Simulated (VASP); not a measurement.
# Neighbours in CdCu₂GeSe₄, shell by shell

CdCu₂GeSe₄ (space group I4̄2m, No. 121); a = 5.670 Å and c = 10.923 Å. This is the relaxed structure, by LDA in VASP.

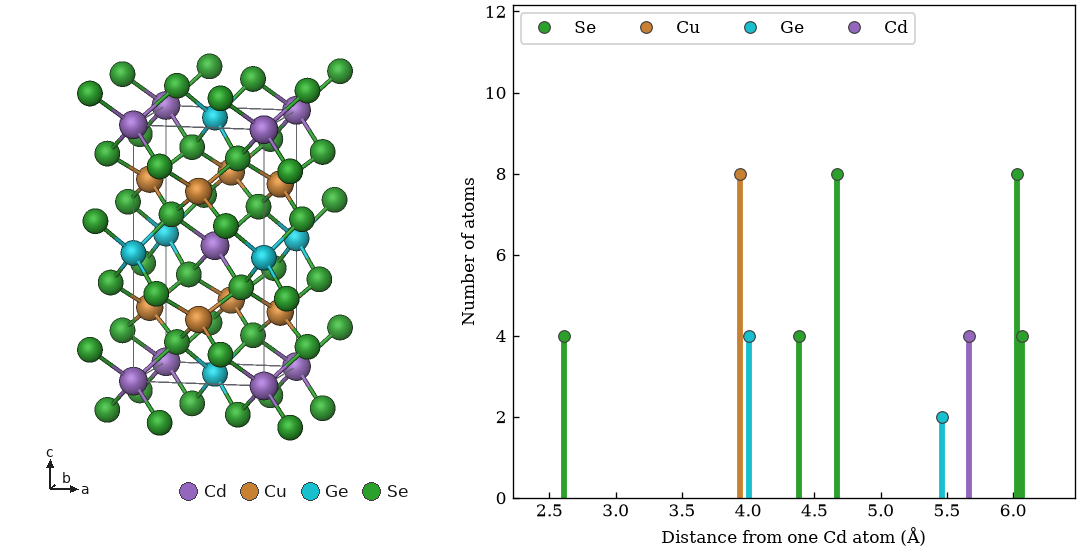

Counting outward from one Cd, the atoms come in shells: 4 Se at 2.61 Å, 8 Cu at 3.94 Å, 4 Ge at 4.01 Å and 4 Se at 4.38 Å. A pair distribution function has its peaks at these distances, each broadened by the atoms' motion. The nearest other Cd atoms lie 5.67 Å away, 2.17 times as far as the first shell.

```
distance (Å)  element  atoms
       2.613       Se      4
       3.936       Cu      8
       4.009       Ge      4
       4.380       Se      4
       4.671       Se      8
       5.461       Ge      2
       5.670       Cd      4
       6.028       Se      8
       6.068       Se      4
```

The run (VASP, cell relaxation, LDA, CdCu2GeSe4, 8 atoms, k-mesh 6×6×6, cutoff 450 eV) took 87 s on 4 MPI ranks of Intel Xeon 6975P-C (Granite Rapids), shared host.
